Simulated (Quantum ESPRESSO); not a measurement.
# Angle-resolved view of monolayer T-GeI2, part 5 of 6

Aim: the bands that angle-resolved photoemission would see on monolayer T-GeI2, and the vacuum level.

Quantum ESPRESSO 7.5; DFT, PBEsol, plane waves, ultrasoft GBRV pseudopotentials, scalar-relativistic (the session's first sound run).

So far. Step 2 (The crystal that the slab is cut from): At this level the gap is 1.77 eV on the k-mesh of the self-consistent run, which can miss the band edges.

## (7) With spin–orbit coupling: self-consistent run

This step: DFT, PBEsol, plane waves, norm-conserving PseudoDojo pseudopotentials, with spin-orbit coupling (Quantum ESPRESSO 7.5).

Spin–orbit coupling splits and shifts levels of heavy atoms, so the bands are solved again with spinors.

Input file scf.in:

```
&control
  calculation = 'scf'
  prefix = 'pes'
  outdir = './tmp'
  pseudo_dir = './pp'
  tprnfor = .true.
/
&system
  ibrav = 0
  nat = 3
  ntyp = 2
  ecutwfc = 78.0
  ecutrho = 312.0
  occupations = 'smearing'
  nbnd = 44
  smearing = 'fd'
  degauss = 0.00147
  noncolin = .true.
  lspinorb = .true.
/
&electrons
  conv_thr = 1.8e-08
  mixing_beta = 0.3
  electron_maxstep = 120
  mixing_mode = 'local-TF'
/
ATOMIC_SPECIES
I 126.9045 I.upf
Ge 72.6300 Ge.upf
CELL_PARAMETERS angstrom
 4.130000040 0.000000000 0.000000000
 -2.065000020 3.576683280 0.000000000
 0.000000000 0.000000000 18.394999510
ATOMIC_POSITIONS crystal
I 0.333333330 0.666666670 0.595150500
Ge 0.000000000 0.000000000 0.500000000
I 0.666666670 0.333333330 0.404849500
K_POINTS automatic
6 6 1 0 0 0
```

Started as:

```
OMP_NUM_THREADS=1 mpirun -n 4 pw.x -nk 4 -in scf.in > scf.out
```

Output:

```text
[banner, memory and clock lines left out]
Program PWSCF v.7.5 starts

          URL

     Message from routine setup:
     using ibrav=0 with symmetry is DISCOURAGED, use correct ibrav instead

     G-vector sticks info

     bravais-lattice index     =            0
     lattice parameter (alat)  =       7.8046  a.u.
     unit-cell volume          =    1833.6942 (a.u.)^3
     number of atoms/cell      =            3
     number of atomic types    =            2
     number of electrons       =        28.00
     number of Kohn-Sham states=           44
     kinetic-energy cutoff     =      78.0000  Ry
     charge density cutoff     =     312.0000  Ry
     scf convergence threshold =      1.8E-08
     mixing beta               =       0.3000
     number of iterations used =            8  local-TF  mixing
     Exchange-correlation= PBESOL
                           (   1   4  10   8   0   0   0)
     Non magnetic calculation with spin-orbit

     celldm(1)=   7.804569  celldm(2)=   0.000000  celldm(3)=   0.000000
     celldm(4)=   0.000000  celldm(5)=   0.000000  celldm(6)=   0.000000

     crystal axes: (cart. coord. in units of alat)
               a(1) = (   1.000000   0.000000   0.000000 )
               a(2) = (  -0.500000   0.866025   0.000000 )
               a(3) = (   0.000000   0.000000   4.453995 )

     reciprocal axes: (cart. coord. in units 2 pi/alat)
               b(1) = (  1.000000  0.577351 -0.000000 )
               b(2) = (  0.000000  1.154701  0.000000 )
               b(3) = (  0.000000 -0.000000  0.224518 )

     PseudoPot. # 1 for I  read from file:
     ./pp/I.upf
     Pseudo is Norm-conserving + core correction, Zval =  7.0
     Generated using ONCVPSP code by D. R. Hamann
     Using radial grid of 1210 points, 10 beta functions with:
                l(1) =   0
                l(2) =   0
                l(3) =   1
                l(4) =   1
                l(5) =   1
                l(6) =   1
                l(7) =   2
                l(8) =   2
                l(9) =   2
               l(10) =   2

     PseudoPot. # 2 for Ge read from file:
     ./pp/Ge.upf
     Pseudo is Norm-conserving + core correction, Zval = 14.0
     Generated using ONCVPSP code by D. R. Hamann
     Using radial grid of 1560 points, 10 beta functions with:
                l(1) =   0
                l(2) =   0
                l(3) =   1
                l(4) =   1
                l(5) =   1
                l(6) =   1
                l(7) =   2
                l(8) =   2
                l(9) =   2
               l(10) =   2

     atomic species   valence    mass     pseudopotential
     I                 7.00   126.90450     I ( 1.00)
     Ge               14.00    72.63000     Ge( 1.00)

     12 Sym. Ops., with inversion, found

   Cartesian axes

     site n.     atom                  positions (alat units)
         1        I      tau(   1) = (  -0.0000000   0.5773500   2.6507973  )
         2        Ge     tau(   2) = (   0.0000000   0.0000000   2.2269975  )
         3        I      tau(   3) = (   0.5000000   0.2886750   1.8031976  )

     number of k points=     7  Fermi-Dirac smearing, width (Ry)=  0.0015
                       cart. coord. in units 2pi/alat
        k(    1) = (   0.0000000   0.0000000   0.0000000), wk =   0.0277778
        k(    2) = (   0.0000000   0.1924502   0.0000000), wk =   0.1666667
        k(    3) = (   0.0000000   0.3849004   0.0000000), wk =   0.1666667
        k(    4) = (   0.0000000  -0.5773505   0.0000000), wk =   0.0833333
        k(    5) = (   0.1666667   0.2886753   0.0000000), wk =   0.1666667
        k(    6) = (   0.1666667   0.4811254   0.0000000), wk =   0.3333333
        k(    7) = (   0.3333333   0.5773505   0.0000000), wk =   0.0555556

     Dense  grid:   170289 G-vectors     FFT dimensions: (  45,  45, 200)

     Initial potential from superposition of free atoms

     starting charge      27.9991, renormalised to      28.0000

     negative rho (up, down):  1.425E-06 0.000E+00
     Starting wfcs are   34 randomized atomic wfcs +   10 random wfcs

     per-process dynamical memory:   267.2 Mb

     Self-consistent Calculation

     iteration #  1     ecut=    78.00 Ry     beta= 0.30
     Davidson diagonalization with overlap
     ethr =  1.00E-02,  avg # of iterations =  8.4

     Threshold (ethr) on eigenvalues was too large:
     Diagonalizing with lowered threshold

     Davidson diagonalization with overlap
     ethr =  4.47E-05,  avg # of iterations = 10.7

     total energy              =    -230.28501054 Ry
     estimated scf accuracy    <       0.01220403 Ry

     iteration #  2     ecut=    78.00 Ry     beta= 0.30
     Davidson diagonalization with overlap
     ethr =  4.36E-05,  avg # of iterations =  1.0

     total energy              =    -230.28263440 Ry
     estimated scf accuracy    <       0.00709053 Ry

     iteration #  3     ecut=    78.00 Ry     beta= 0.30
     Davidson diagonalization with overlap
     ethr =  2.53E-05,  avg # of iterations =  3.9

     total energy              =    -230.28351705 Ry
     estimated scf accuracy    <       0.00027824 Ry

     iteration #  4     ecut=    78.00 Ry     beta= 0.30
     Davidson diagonalization with overlap
     ethr =  9.94E-07,  avg # of iterations =  7.0

     total energy              =    -230.28353965 Ry
     estimated scf accuracy    <       0.00005158 Ry

     iteration #  5     ecut=    78.00 Ry     beta= 0.30
     Davidson diagonalization with overlap
     ethr =  1.84E-07,  avg # of iterations =  1.9

     total energy              =    -230.28353729 Ry
     estimated scf accuracy    <       0.00002326 Ry

     iteration #  6     ecut=    78.00 Ry     beta= 0.30
     Davidson diagonalization with overlap
     ethr =  8.31E-08,  avg # of iterations =  2.7

     total energy              =    -230.28353973 Ry
     estimated scf accuracy    <       0.00001768 Ry

     iteration #  7     ecut=    78.00 Ry     beta= 0.30
     Davidson diagonalization with overlap
     ethr =  6.31E-08,  avg # of iterations =  1.0

     total energy              =    -230.28354792 Ry
     estimated scf accuracy    <       0.00000431 Ry

     iteration #  8     ecut=    78.00 Ry     beta= 0.30
     Davidson diagonalization with overlap
     ethr =  1.54E-08,  avg # of iterations =  3.7

     total energy              =    -230.28354925 Ry
     estimated scf accuracy    <       0.00000032 Ry

     iteration #  9     ecut=    78.00 Ry     beta= 0.30
     Davidson diagonalization with overlap
     ethr =  1.16E-09,  avg # of iterations =  3.4

     total energy              =    -230.28355044 Ry
     estimated scf accuracy    <       0.00000029 Ry

     iteration # 10     ecut=    78.00 Ry     beta= 0.30
     Davidson diagonalization with overlap
     ethr =  1.02E-09,  avg # of iterations =  5.4

     negative rho (up, down):  1.376E-06 0.000E+00

     total energy              =    -230.28355051 Ry
     estimated scf accuracy    <       0.00000004 Ry

     iteration # 11     ecut=    78.00 Ry     beta= 0.30
     Davidson diagonalization with overlap
     ethr =  1.34E-10,  avg # of iterations =  1.6

     End of self-consistent calculation

          k = 0.0000 0.0000 0.0000 ( 21133 PWs)   bands (ev):

   -26.2332 -26.2332 -26.2311 -26.2311 -25.6498 -25.6498 -25.6472 -25.6472
   -25.6465 -25.6465 -14.7886 -14.7886 -13.9931 -13.9931  -8.5395  -8.5395
    -3.9499  -3.9499  -3.2175  -3.2175  -2.9471  -2.9471  -2.5601  -2.5601
    -2.2681  -2.2681  -2.0712  -2.0712   0.3643   0.3643   0.8968   0.8968
     1.1638   1.1638   3.3678   3.3678   3.6902   3.6902   4.4958   4.4958
     5.0448   5.0449   5.7692   5.7693

          k = 0.0000 0.1925 0.0000 ( 21277 PWs)   bands (ev):

   -26.2330 -26.2330 -26.2312 -26.2312 -25.6495 -25.6495 -25.6475 -25.6475
   -25.6463 -25.6463 -14.6031 -14.6031 -13.8873 -13.8873  -8.6364  -8.6364
    -4.4623  -4.4623  -3.9788  -3.9788  -3.4024  -3.4024  -3.1989  -3.1989
    -2.5407  -2.5407  -1.6223  -1.6223   0.7737   0.7737   1.3552   1.3552
     1.6129   1.6129   3.7381   3.7381   3.8617   3.8617   4.5528   4.5528
     4.9199   4.9199   5.5881   5.5881

          k = 0.0000 0.3849 0.0000 ( 21323 PWs)   bands (ev):

   -26.2327 -26.2327 -26.2313 -26.2313 -25.6497 -25.6497 -25.6477 -25.6477
   -25.6457 -25.6457 -14.1420 -14.1420 -13.6819 -13.6819  -9.0556  -9.0556
    -5.6242  -5.6242  -4.5741  -4.5741  -3.9095  -3.9095  -3.5518  -3.5518
    -2.7114  -2.7114  -2.2780  -2.2780   1.0974   1.0974   1.7709   1.7709
     1.9753   1.9753   3.4314   3.4314   4.5669   4.5669   4.9661   4.9661
     5.8140   5.8140   6.3653   6.3654

          k = 0.0000-0.5774 0.0000 ( 21314 PWs)   bands (ev):

   -26.2326 -26.2326 -26.2313 -26.2313 -25.6500 -25.6500 -25.6476 -25.6476
[...]
6.0158   6.0158   6.4117   6.4118

          k = 0.1667 0.2887 0.0000 ( 21329 PWs)   bands (ev):

[...]
4.9079   4.9079   5.5653   5.5653

          k = 0.1667 0.4811 0.0000 ( 21365 PWs)   bands (ev):

[...]
-5.8285  -5.8285  -4.9543  -4.9543  -4.6070  -4.6070  -3.6388  -3.6388
    -3.0455  -3.0455  -2.1302  -2.1302   1.4499   1.4499   1.8931   1.8931
     2.0699   2.0699   3.8554   3.8554   5.3261   5.3261   5.5968   5.5968
     6.1056   6.1056   6.5199   6.5200

          k = 0.3333 0.5774 0.0000 ( 21327 PWs)   bands (ev):

   -26.2323 -26.2323 -26.2315 -26.2315 -25.6488 -25.6488 -25.6485 -25.6485
   -25.6455 -25.6455 -13.6113 -13.6113 -13.6100 -13.6100  -9.4785  -9.4785
    -5.6231  -5.6231  -5.3986  -5.3986  -5.1477  -5.1477  -3.4852  -3.4852
    -3.3250  -3.3250  -2.1113  -2.1113   1.7733   1.7733   1.7856   1.7856
     2.3793   2.3793   5.3955   5.3955   5.8337   5.8337   5.9296   5.9296
     6.0853   6.0853   6.4832   6.4833

     the Fermi energy is    -0.5323 ev

!    total energy              =    -230.28355052 Ry
     estimated scf accuracy    <       0.00000001 Ry
     smearing contrib. (-TS)   =       0.00000000 Ry
     internal energy E=F+TS    =    -230.28355052 Ry

     The total energy is F=E-TS. E is the sum of the following terms:
     one-electron contribution =    -703.90249939 Ry
     hartree contribution      =     358.86969012 Ry
     xc contribution           =     -58.90981185 Ry
     ewald contribution        =     173.65907060 Ry

     convergence has been achieved in  11 iterations

     Forces acting on atoms (cartesian axes, Ry/au):

     atom    1 type  1   force =     0.00000000    0.00000000    0.00339105
     atom    2 type  2   force =     0.00000000    0.00000000    0.00000000
     atom    3 type  1   force =     0.00000000    0.00000000   -0.00339105

     Total force =     0.004796     Total SCF correction =     0.000049

     XML data file, charge density, pseudopotentials, collected wavefunctions

                                        0.00s GPU  (     134 calls)
```

Elapsed: 1.9 min, on 4 MPI ranks of Arm Neoverse V1, shared host.

This step gave:

| Quantity | Value |
| --- | --- |
| free energy | -3133.1673 eV |
| Fermi energy | -0.5323 eV |
| gap on the k-mesh | 1.987 eV |

## (8) With spin–orbit coupling: planar potential

pp.x writes the bare plus Hartree potential and average.x takes its planar mean, whose flat part in the vacuum is the vacuum level.

Input file pp.in:

```
&inputpp
  prefix = 'pes'
  outdir = './tmp'
  filplot = 'v.dat'
  plot_num = 11
/
```

Input file average.in:

```
1
v.dat
1.0
400
3
3.779
```

Started as:

```
OMP_NUM_THREADS=1 pp.x -in pp.in > pp.out
OMP_NUM_THREADS=1 average.x < average.in > average.out
```

Output:

```text
[banner, memory and clock lines left out]
Program POST-PROC v.7.5 starts

          URL

     ./tmp/pes.save/

     IMPORTANT: XC functional enforced from input :
     Exchange-correlation= PBESOL
                           (   1   4  10   8   0   0   0)
     Any further DFT definition will be discarded
     Please, verify this is what you really want

     G-vector sticks info

     Calling punch_plot, plot_num =  11
     Writing data to file  v.dat
     Message from routine chdens:
     namelist plot not found or invalid, exiting
```

The job ended after 1.9 s (1 MPI rank).

This step gave:

* ionisation potential, upper face: 5.533 eV
* upper vacuum level less the lowest empty level (Kohn–Sham affinity): 3.568 eV
* ionisation potential, lower face: 5.533 eV

From the valence-band maximum. Table of planar mean, electrostatic potential by z:

| z (Å) | planar mean, electrostatic potential (eV) |
| --- | --- |
| 0 | 5.53 |
| 2 | 5.53 |
| 4 | 5.53 |
| 6 | 4.80 |
| 8 | -4.20 |
| 10 | -1.21 |
| 12 | 3.20 |
| 14 | 5.53 |
| 16 | 5.53 |
| 18 | 5.53 |

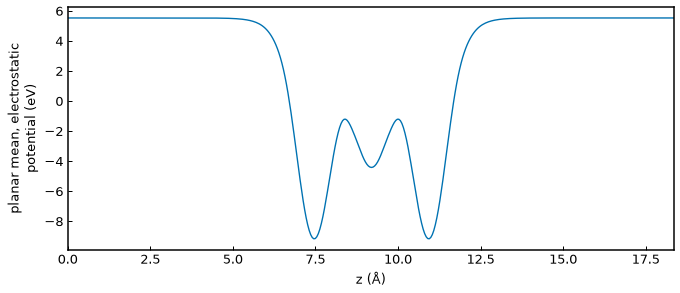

Planar mean, electrostatic potential against z.

(Part 5 of 6 ends here.)

[Logs are printed without paths, hosts, clocks, repeated set-up lines and the standing remarks that a program may print on its own settings, such as how far it seeks lower states.]

[Hosts, paths, dates, database ids (printed as entryN), source tags and the programs' standing remarks are cut or masked in the printed files.]

[Maps of the electrostatic potential energy from the unnamed code leave out the sawtooth potential of an applied field or a dipole correction, so their vacuum need not be flat; work functions include it.]
